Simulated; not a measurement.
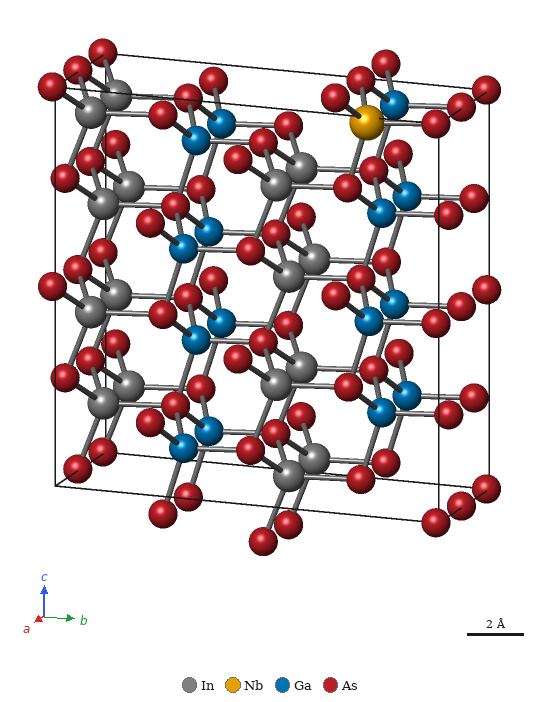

The input geometry (ball-and-stick view of the cell of the calculation, seen slightly off an axis; bonded neighbours outside the cell are drawn too). An atom can appear more than once, as a periodic image.

**Geometry relaxation, with input and output: NbIn16Ga15As32 (part 1 of 3)**

NbIn16Ga15As32 (defect cell, 64 atoms in the cell), computed with DFT PBE, scalar-relativistic, plane waves, PAW, spin-polarised.

The structure derives from a Materials Project entry.

## The program's output
```
settings of this run that can trade accuracy for cost: output.eigenvalues: false. Do not mix this run's numbers with those of runs without the same settings; the input reference describes each key
Engine: dft, aarch64-unknown-linux-gnu
Pseudopotentials: kind: paw
Pseudopotential: In, paw, valence charge 13, recommended cutoff 420 eV (normal), In.paw
Pseudopotential: Nb, paw, valence charge 13, recommended cutoff 420 eV (normal), Nb.paw
Pseudopotential: Ga, paw, valence charge 13, recommended cutoff 420 eV (normal), Ga.paw
Pseudopotential: As, paw, valence charge 15, recommended cutoff 420 eV (normal), As.paw
Functional definition: PBE
  parameter kappa = 0.804
  parameter beta = 0.06672455060314922
  exchange = pbe_x(kappa = kappa, mu = beta*pi^2/3)
  correlation = pbe_c(beta = beta)
Crystal: 64 atoms, lattice volume = 1709.906 Å³
Basis set: ecut = 420 eV, 33435 PW (Γ), exchange–correlation on 120×192×200 points (8 copies of the dense FFT grid, shifted against one another)
Bands: 540, of which v1, the nominal top of the filled ones, is band 448 counted from 1 (447 counted from 0)
Symmetry: 1 space group operations
Space group: P1 (ITA 1), of the structure as read, at distance tolerance 1.2e-4 Å
Magnetic group: BNS 1.1 (UNI 1), of the structure as read, at distance tolerance 1.2e-4 Å
k-points: 2
Non-local potential: In, projectors of the file, l = 0: 2, l = 1: 2, l = 2: 2, l = 3: 2
Non-local potential: Nb, projectors of the file, l = 0: 3, l = 1: 2, l = 2: 2, l = 3: 1
Non-local potential: Ga, projectors of the file, l = 0: 2, l = 1: 2, l = 2: 3, l = 3: 1
Non-local potential: As, projectors of the file, l = 0: 2, l = 1: 2, l = 2: 3, l = 3: 1
PAW form: soft (Blöchl's): semilocal exchange-correlation on the pseudo side does not see the compensation charge
PAW one-centre angular grid: In, 590 points (default); XC on 64 Gauss nodes
PAW one-centre angular grid: Nb, 590 points (default); XC on 64 Gauss nodes
PAW one-centre angular grid: Ga, 590 points (default); XC on 64 Gauss nodes
PAW one-centre angular grid: As, 590 points (default); XC on 64 Gauss nodes
Initial density: superposition of atomic densities (chi_scale 0.1, normalization cell, long waves kept (reshape's long-wave potential 0.21 eV rms))
Starting moments: Σ|m| = 2.5 μB on 5 of 64 sites
Initial wavefunctions: pseudopotential atomic-orbital guess
Functional: x = pbe(κ = 0.804, μ = 0.2195149727645171), c = pbe(β = 0.06672455060314922)
SCF iter   1: F=—  HF=-306275.443090 eV  |F-HF|=—  |Δ(HF+E_count)|=         —  Δρ=1.63e-2 (↑1.59e-2 ↓1.63e-2)  dr2=2.82e1  dr2_m=7.37e-2  M=0.924 μB ∫|m|=1.071 μB  β_m=0.30  ethr=3.10e-3  ⟨swp⟩=6.0  Hψ=7288  notcnv=0  defer=2
Mixer restart at iter 1: flushing history
preconditioner: auto → Resta (q_TF=auto, 2.450 Å⁻¹)  ε∞=3.6  [insulator: Δε(μ)=0.062 eV  Ē_g=13.277 eV  σ=0.050 eV  W_gap=0.61  n_scr=428 (ndim 8)  ℏωp=21.4 eV  f_vac=0.012  D(μ)=9.81/eV (n_scr^D=34)  ε∞_Penn≈3.6]
spin=Collinear: Resta preconditioning applied to the charge; magnetization (m = ρ↑ − ρ↓) channel mixes plain (no charge-response kernel on spin).
SCF iter   2: F=—  HF=-306273.319735 eV  |F-HF|=—  |Δ(HF+E_count)|=    2.12e0  Δρ=1.20e-2 (↑1.16e-2 ↓1.20e-2)  dr2=1.20e1  dr2_m=4.41e-2  M=0.947 μB ∫|m|=1.049 μB  β_m=0.57  ethr=3.10e-3  ⟨swp⟩=2.0  Hψ=2505  notcnv=0  defer=344
preconditioner: auto → Kerker (q_TF=auto, 2.450 Å⁻¹)  [metal: Δε(μ)=0.046 eV  Ē_g=13.488 eV  σ=0.050 eV  W_gap=0.48  n_scr=428 (ndim 8)  ℏωp=21.4 eV  f_vac=0.020  D(μ)=10.68/eV (n_scr^D=38)]
spin=Collinear: Kerker preconditioning applied to the charge; magnetization (m = ρ↑ − ρ↓) channel mixes plain (no charge-response kernel on spin).
SCF iter   3: F=—  HF=-306273.894962 eV  |F-HF|=—  |Δ(HF+E_count)|=   5.75e-1  Δρ=4.36e-3 (↑3.85e-3 ↓4.36e-3)  dr2=1.90e0  dr2_m=6.51e-3  M=0.999 μB ∫|m|=1.049 μB  β_m=0.68  ethr=1.34e-3  ⟨swp⟩=2.0  Hψ=2598  notcnv=0  defer=344
SCF iter   4: F=—  HF=-306273.993154 eV  |F-HF|=—  |Δ(HF+E_count)|=   9.82e-2  Δρ=2.07e-3 (↑1.89e-3 ↓2.07e-3)  dr2=5.35e-1  dr2_m=1.91e-3  M=1.000 μB ∫|m|=1.105 μB  β_m=0.67  ethr=2.13e-4  ⟨swp⟩=3.0  Hψ=3994  notcnv=0  defer=344
SCF iter   5: F=—  HF=-306273.895293 eV  |F-HF|=—  |Δ(HF+E_count)|=   9.79e-2  Δρ=1.01e-3 (↑1.01e-3 ↓7.77e-4)  dr2=1.26e-1  dr2_m=7.74e-4  M=1.000 μB ∫|m|=1.181 μB  β_m=0.83  ethr=5.97e-5  ⟨swp⟩=2.0  Hψ=3320  notcnv=0  defer=344
SCF iter   6: F=—  HF=-306273.987345 eV  |F-HF|=—  |Δ(HF+E_count)|=         —  Δρ=6.04e-4 (↑6.04e-4 ↓4.14e-4)  dr2=4.97e-2  dr2_m=6.64e-4  M=1.000 μB ∫|m|=1.254 μB  β_m=0.83  ethr=1.41e-5  ⟨swp⟩=2.0  Hψ=4055  notcnv=0  defer=344
SCF iter   7: F=—  HF=-306273.992547 eV  |F-HF|=—  |Δ(HF+E_count)|=   5.20e-3  Δρ=2.65e-4 (↑2.65e-4 ↓2.54e-4)  dr2=2.00e-2  dr2_m=2.69e-5  M=1.000 μB ∫|m|=1.271 μB  β_m=0.92  ethr=5.55e-6  ⟨swp⟩=2.0  Hψ=3974  notcnv=0  defer=344
SCF iter   8: F=—  HF=-306273.999157 eV  |F-HF|=—  |Δ(HF+E_count)|=   6.61e-3  Δρ=1.57e-4 (↑1.57e-4 ↓1.53e-4)  dr2=9.70e-3  dr2_m=2.51e-6  M=1.000 μB ∫|m|=1.277 μB  β_m=0.81  ethr=2.23e-6  ⟨swp⟩=2.0  Hψ=3840  notcnv=0  defer=344
SCF iter   9: F=—  HF=-306273.999398 eV  |F-HF|=—  |Δ(HF+E_count)|=   2.41e-4  Δρ=8.35e-5 (↑8.35e-5 ↓5.95e-5)  dr2=3.17e-3  dr2_m=1.16e-5  M=1.000 μB ∫|m|=1.282 μB  β_m=0.91  ethr=1.08e-6  ⟨swp⟩=2.0  Hψ=3785  notcnv=0  defer=344
SCF iter  10: F=—  HF=-306273.999508 eV  |F-HF|=—  |Δ(HF+E_count)|=   1.10e-4  Δρ=3.81e-5 (↑3.81e-5 ↓3.29e-5)  dr2=7.63e-4  dr2_m=4.39e-7  M=1.000 μB ∫|m|=1.279 μB  β_m=0.95  ethr=3.54e-7  ⟨swp⟩=2.0  Hψ=3221  notcnv=0  defer=344
SCF iter  11: F=—  HF=-306273.999484 eV  |F-HF|=—  |Δ(HF+E_count)|=   2.40e-5  Δρ=2.34e-5 (↑2.34e-5 ↓2.32e-5)  dr2=2.86e-4  dr2_m=4.01e-8  M=1.000 μB ∫|m|=1.278 μB  β_m=0.89  ethr=8.51e-8  ⟨swp⟩=2.0  Hψ=3953  notcnv=0  defer=344
SCF iter  12: F=—  HF=-306273.999473 eV  |F-HF|=—  |Δ(HF+E_count)|=   1.04e-5  Δρ=1.81e-5 (↑1.81e-5 ↓1.77e-5)  dr2=1.16e-4  dr2_m=2.67e-8  M=1.000 μB ∫|m|=1.277 μB  β_m=0.78  ethr=3.20e-8  ⟨swp⟩=2.0  Hψ=3889  notcnv=0  defer=344
SCF iter  13: F=-306273.999450 eV  HF=-306273.999471 eV  |F-HF|=2.14e-5  |Δ(HF+E_count)|=   2.11e-6  Δρ=1.33e-5 (↑1.33e-5 ↓9.93e-6)  dr2=2.80e-5  dr2_m=1.50e-7  M=1.000 μB ∫|m|=1.277 μB  ethr=6.98e-9  ⟨swp⟩=1.5  Hψ=6134  notcnv=0
SCF 1 converged in 13 iterations: F = -306273.999450 eV  dr2 = 2.80e-5
  greatest PAW one-centre occupation: 0.999 electrons in one spin orbital (limit 2), on the As atom at site 62 (counted from 0), in its partial waves of l = 2
relax step   1: F+E_penalty+E_count = -306273.99944991 eV  Δ(F+E_penalty+E_count) = +0.000e0 eV  max|allowed force component| = 8.088e-1 eV/Å  Δτ_max = 0.0000 Å  (13 SCF iters, dr2 threshold 6.25e-5 eV, accepted)
Initial density: handed on by an earlier stage of this run
Starting moments: Σ|m| = 2.5 μB on 5 of 64 sites; this step starts from the density that it was given
Initial wavefunctions: those handed on with the density
iter 1 solved again at ethr=2.90e-5 eV; its pass at ethr=3.10e-3 eV (dr2=2.60e-1 eV) is discarded
SCF iter   1: F=—  HF=-306274.081855 eV  |F-HF|=—  |Δ(HF+E_count)|=         —  Δρ=2.91e-3 (↑2.62e-3 ↓2.91e-3)  dr2=2.62e-1  dr2_m=6.13e-2  M=1.000 μB ∫|m|=1.310 μB  β_m=0.65  ethr=2.90e-5  ⟨swp⟩=2.0  Hψ=7549  notcnv=0  defer=340
preconditioner: auto → Resta (q_TF=auto, 2.450 Å⁻¹)  ε∞=3.4  [insulator: Δε(μ)=0.099 eV  Ē_g=13.704 eV  σ=0.050 eV  W_gap=0.84  n_scr=428 (ndim 8)  ℏωp=21.4 eV  f_vac=0.100  D(μ)=4.35/eV (n_scr^D=8)  ε∞_Penn≈3.4]
spin=Collinear: Resta preconditioning applied to the charge; magnetization (m = ρ↑ − ρ↓) channel mixes plain (no charge-response kernel on spin).
SCF iter   2: F=—  HF=-306274.086969 eV  |F-HF|=—  |Δ(HF+E_count)|=   5.11e-3  Δρ=1.15e-3 (↑1.09e-3 ↓1.15e-3)  dr2=5.03e-2  dr2_m=8.84e-3  M=1.000 μB ∫|m|=1.305 μB  β_m=0.59  ethr=2.90e-5  ⟨swp⟩=2.0  Hψ=3328  notcnv=0  defer=347
SCF iter   3: F=—  HF=-306274.100101 eV  |F-HF|=—  |Δ(HF+E_count)|=   1.31e-2  Δρ=5.18e-4 (↑4.98e-4 ↓5.18e-4)  dr2=1.22e-2  dr2_m=1.77e-3  M=1.000 μB ∫|m|=1.305 μB  β_m=0.72  ethr=5.62e-6  ⟨swp⟩=2.0  Hψ=3776  notcnv=0  defer=347
SCF iter   4: F=—  HF=-306274.104015 eV  |F-HF|=—  |Δ(HF+E_count)|=   3.91e-3  Δρ=1.18e-4 (↑1.18e-4 ↓1.06e-4)  dr2=2.60e-3  dr2_m=2.51e-5  M=1.000 μB ∫|m|=1.306 μB  β_m=0.74  ethr=1.36e-6  ⟨swp⟩=2.0  Hψ=4035  notcnv=0  defer=348
SCF iter   5: F=—  HF=-306274.103947 eV  |F-HF|=—  |Δ(HF+E_count)|=   6.87e-5  Δρ=5.27e-5 (↑5.27e-5 ↓3.86e-5)  dr2=3.26e-4  dr2_m=8.10e-6  M=1.000 μB ∫|m|=1.307 μB  β_m=0.73  ethr=2.90e-7  ⟨swp⟩=2.0  Hψ=3965  notcnv=0  defer=348
SCF iter   6: F=—  HF=-306274.103984 eV  |F-HF|=—  |Δ(HF+E_count)|=   3.78e-5  Δρ=2.54e-5 (↑2.54e-5 ↓1.75e-5)  dr2=6.81e-5  dr2_m=2.13e-6  M=1.000 μB ∫|m|=1.307 μB  β_m=0.80  ethr=3.64e-8  ⟨swp⟩=2.0  Hψ=3947  notcnv=0  defer=348
SCF iter   7: F=—  HF=-306274.104022 eV  |F-HF|=—  |Δ(HF+E_count)|=   3.77e-5  Δρ=1.46e-5 (↑1.46e-5 ↓8.22e-6)  dr2=1.91e-5  dr2_m=7.53e-7  M=1.000 μB ∫|m|=1.307 μB  β_m=0.86  ethr=7.60e-9  ⟨swp⟩=2.0  Hψ=3954  notcnv=0  defer=348
SCF iter   8: F=-306274.104023 eV  HF=-306274.104029 eV  |F-HF|=5.45e-6  |Δ(HF+E_count)|=   6.61e-6  Δρ=8.34e-6 (↑8.34e-6 ↓4.11e-6)  dr2=6.47e-6  dr2_m=2.37e-7  M=1.000 μB ∫|m|=1.307 μB  ethr=2.14e-9  ⟨swp⟩=1.0  Hψ=6130  notcnv=0
SCF 2 converged in 8 iterations: F = -306274.104023 eV  dr2 = 6.47e-6
relax step   2: F+E_penalty+E_count = -306274.10402315 eV  Δ(F+E_penalty+E_count) = -1.046e-1 eV  max|allowed force component| = 4.377e-1 eV/Å  Δτ_max = 0.1200 Å  (8 SCF iters, dr2 threshold 4.09e-5 eV, accepted)
SCF iter   1: F=—  HF=-306274.167525 eV  |F-HF|=—  |Δ(HF+E_count)|=         —  Δρ=1.31e-3 (↑1.19e-3 ↓1.31e-3)  dr2=4.88e-2  dr2_m=1.18e-2  M=1.000 μB ∫|m|=1.304 μB  β_m=0.65  ethr=6.23e-5  ⟨swp⟩=5.5  Hψ=4285  notcnv=0  defer=348
preconditioner: auto → Resta (q_TF=auto, 2.450 Å⁻¹)  ε∞=3.4  [insulator: Δε(μ)=0.090 eV  Ē_g=13.715 eV  σ=0.050 eV  W_gap=0.80  n_scr=428 (ndim 8)  ℏωp=21.4 eV  f_vac=0.100  D(μ)=5.03/eV (n_scr^D=8)  ε∞_Penn≈3.4]
spin=Collinear: Resta preconditioning applied to the charge; magnetization (m = ρ↑ − ρ↓) channel mixes plain (no charge-response kernel on spin).
SCF iter   2: F=—  HF=-306274.169885 eV  |F-HF|=—  |Δ(HF+E_count)|=   2.36e-3  Δρ=5.22e-4 (↑4.91e-4 ↓5.22e-4)  dr2=9.05e-3  dr2_m=1.72e-3  M=1.000 μB ∫|m|=1.299 μB  β_m=0.61  ethr=5.44e-6  ⟨swp⟩=2.0  Hψ=4106  notcnv=0  defer=348
SCF iter   3: F=—  HF=-306274.172367 eV  |F-HF|=—  |Δ(HF+E_count)|=   2.48e-3  Δρ=2.11e-4 (↑2.00e-4 ↓2.11e-4)  dr2=2.12e-3  dr2_m=2.62e-4  M=1.000 μB ∫|m|=1.299 μB  β_m=0.73  ethr=1.01e-6  ⟨swp⟩=2.0  Hψ=3953  notcnv=0  defer=348
SCF iter   4: F=—  HF=-306274.172884 eV  |F-HF|=—  |Δ(HF+E_count)|=   5.17e-4  Δρ=4.42e-5 (↑4.42e-5 ↓4.19e-5)  dr2=3.95e-4  dr2_m=2.44e-6  M=1.000 μB ∫|m|=1.297 μB  β_m=0.74  ethr=2.37e-7  ⟨swp⟩=2.0  Hψ=3954  notcnv=0  defer=348
SCF iter   5: F=—  HF=-306274.172878 eV  |F-HF|=—  |Δ(HF+E_count)|=   6.52e-6  Δρ=1.76e-5 (↑1.76e-5 ↓1.62e-5)  dr2=6.10e-5  dr2_m=5.28e-7  M=1.000 μB ∫|m|=1.297 μB  β_m=0.72  ethr=4.41e-8  ⟨swp⟩=2.0  Hψ=3856  notcnv=0  defer=348
SCF iter   6: F=—  HF=-306274.172888 eV  |F-HF|=—  |Δ(HF+E_count)|=   1.04e-5  Δρ=8.29e-6 (↑8.29e-6 ↓7.53e-6)  dr2=1.11e-5  dr2_m=8.96e-8  M=1.000 μB ∫|m|=1.297 μB  β_m=0.82  ethr=6.81e-9  ⟨swp⟩=2.0  Hψ=3882  notcnv=0  defer=348
SCF iter   7: F=-306274.172890 eV  HF=-306274.172895 eV  |F-HF|=5.63e-6  |Δ(HF+E_count)|=   7.53e-6  Δρ=5.43e-6 (↑5.43e-6 ↓4.30e-6)  dr2=7.37e-6  dr2_m=2.03e-8  M=1.000 μB ∫|m|=1.296 μB  ethr=1.23e-9  ⟨swp⟩=1.5  Hψ=6132  notcnv=0
SCF 3 converged in 7 iterations: F = -306274.172890 eV  dr2 = 7.37e-6
relax step   3: F+E_penalty+E_count = -306274.17288983 eV  Δ(F+E_penalty+E_count) = -6.887e-2 eV  max|allowed force component| = 4.355e-2 eV/Å  Δτ_max = 0.0590 Å  (7 SCF iters, dr2 threshold 1.20e-5 eV, accepted)
iter 1 solved again at ethr=3.94e-10 eV; its pass at ethr=3.10e-3 eV (dr2=3.53e-6 eV) is discarded
SCF iter   1: F=—  HF=-306274.172895 eV  |F-HF|=—  |Δ(HF+E_count)|=         —  Δρ=3.79e-6 (↑3.79e-6 ↓3.36e-6)  dr2=3.53e-6  dr2_m=1.30e-8  M=1.000 μB ∫|m|=1.297 μB  β_m=0.65  ethr=3.94e-10  ⟨swp⟩=1.0  Hψ=5194  notcnv=0  defer=348
preconditioner: auto → Resta (q_TF=auto, 2.450 Å⁻¹)  ε∞=3.4  [insulator: Δε(μ)=0.088 eV  Ē_g=13.712 eV  σ=0.050 eV  W_gap=0.79  n_scr=428 (ndim 8)  ℏωp=21.4 eV  f_vac=0.100  D(μ)=5.23/eV (n_scr^D=8)  ε∞_Penn≈3.4]
spin=Collinear: Resta preconditioning applied to the charge; magnetization (m = ρ↑ − ρ↓) channel mixes plain (no charge-response kernel on spin).
SCF iter   2: F=—  HF=-306274.172895 eV  |F-HF|=—  |Δ(HF+E_count)|=   3.65e-7  Δρ=2.37e-6 (↑2.37e-6 ↓2.06e-6)  dr2=1.42e-6  dr2_m=6.71e-9  M=1.000 μB ∫|m|=1.297 μB  β_m=0.43  ethr=3.94e-10  ⟨swp⟩=2.0  Hψ=3933  notcnv=0  defer=348
SCF iter   3: F=—  HF=-306274.172895 eV  |F-HF|=—  |Δ(HF+E_count)|=   3.50e-8  Δρ=1.68e-6 (↑1.68e-6 ↓1.48e-6)  dr2=2.74e-7  dr2_m=3.68e-9  M=1.000 μB ∫|m|=1.296 μB  β_m=0.67  ethr=1.59e-10  ⟨swp⟩=2.0  Hψ=3608  notcnv=0  defer=348
SCF iter   4: F=-306274.172896 eV  HF=-306274.172896 eV  |F-HF|=3.53e-8  |Δ(HF+E_count)|=   3.12e-7  Δρ=7.26e-7 (↑7.26e-7 ↓6.08e-7)  dr2=9.52e-8  dr2_m=5.10e-10  M=1.000 μB ∫|m|=1.296 μB  ethr=1.12e-11  ⟨swp⟩=1.5  Hψ=6132  notcnv=0
SCF 4 converged in 4 iterations: F = -306274.172896 eV  dr2 = 9.52e-8
relax step   4: F+E_penalty+E_count = -306274.17289568 eV  Δ(F+E_penalty+E_count) = -5.847e-6 eV  max|allowed force component| = 4.353e-2 eV/Å  Δτ_max = 0.0000 Å  (4 SCF iters, accepted)
```

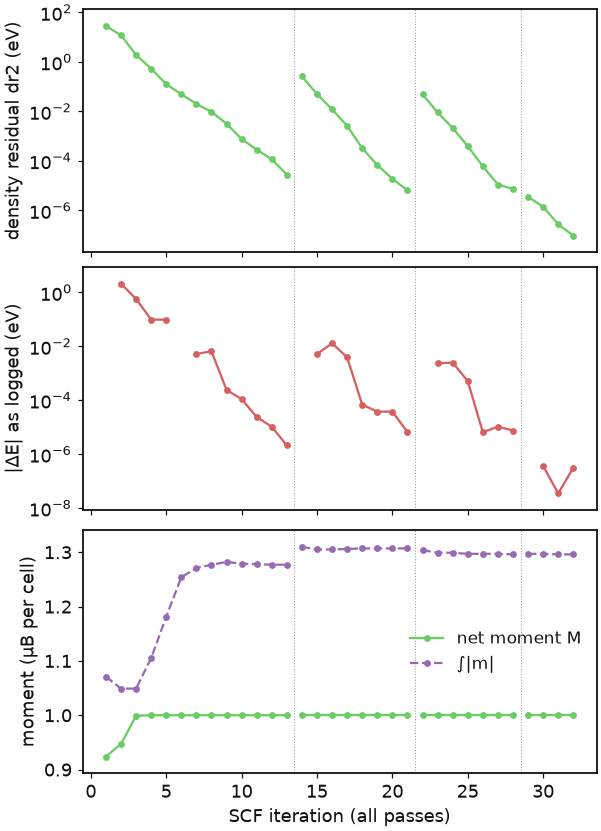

Convergence of the self-consistent field: density residual dr2, size of the energy change and magnetic moment against the SCF iteration. The dotted lines part the SCF passes of the relaxation: geometry steps, rejected trials and re-solves on a re-selected basis. The passes take 13, 8, 7 and 4 iterations. The net moment stays at 1.0 μB per cell.

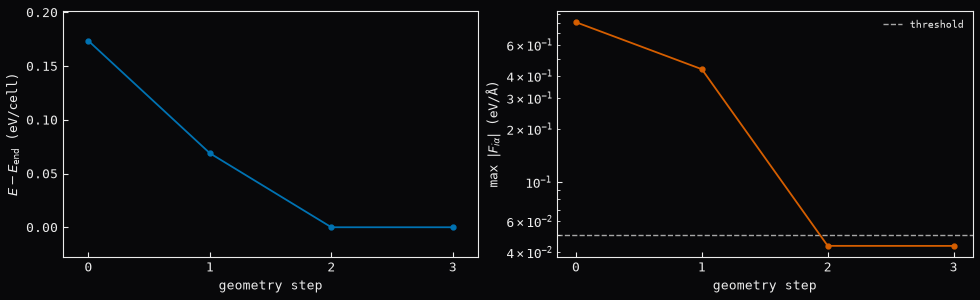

Progress of the relaxation, step by step (the first geometry is step 0 here and step 1 in the log).

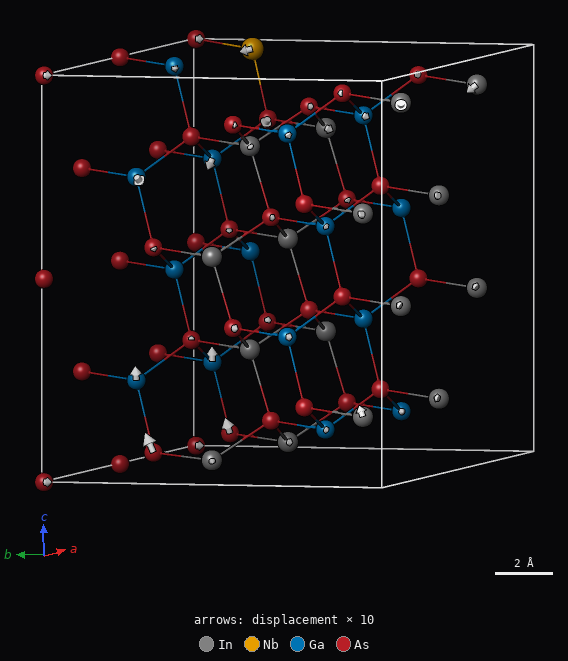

The starting structure with the displacements as white arrows, magnified 10 times (ball-and-stick view of the cell of the calculation, seen at an oblique angle). The atom that moves furthest is As64 (0.083 Å). Largest moves by element: As 0.083 Å, Ga 0.059 Å, Nb 0.052 Å, In 0.051 Å. The cell stays as it was. Distances before and after: Nb17–As33 2.549 → 2.478 Å, In1–As33 2.625 → 2.694 Å, Nb17–As64 2.495 → 2.559 Å, In6–As54 2.643 → 2.705 Å. Among the angles that change: Nb17–As63–Ga18 112.9° → 109.9°, In1–As34–In2 107.3° → 104.6°, As63–Nb17–As64 112.2° → 109.6°. The energy falls by 0.173 eV per cell of the calculation in 3 geometry steps. Largest force component: 0.81 eV/Å at the start, 0.044 eV/Å at the end. (Atoms are counted from 1 in the order of the input.)

```
SCF converged after 4 iterations
Magnetization: 1.0000 μB (448.5000 up, 447.5000 down)
Absolute magnetization: 1.2891 μB (∫|ρ↑−ρ↓|, with the PAW one-centre terms)
Spin contamination: 0.0323 ħ² per cell (⟨S²⟩ above its minimum at these occupations)
```

Time and hardware: the run behind this (64 atoms in its input) took 6 min of wall time on 8 threads of Arm Neoverse V1, with a peak memory of 11 GiB. The command was `dft run input.yaml --threads 8 --pin off --max-ram 16384MiB --backend cpu --events-out ev --progress --plain --runs-dir out`. The host was shared, so the time is rough. The program was a development build.
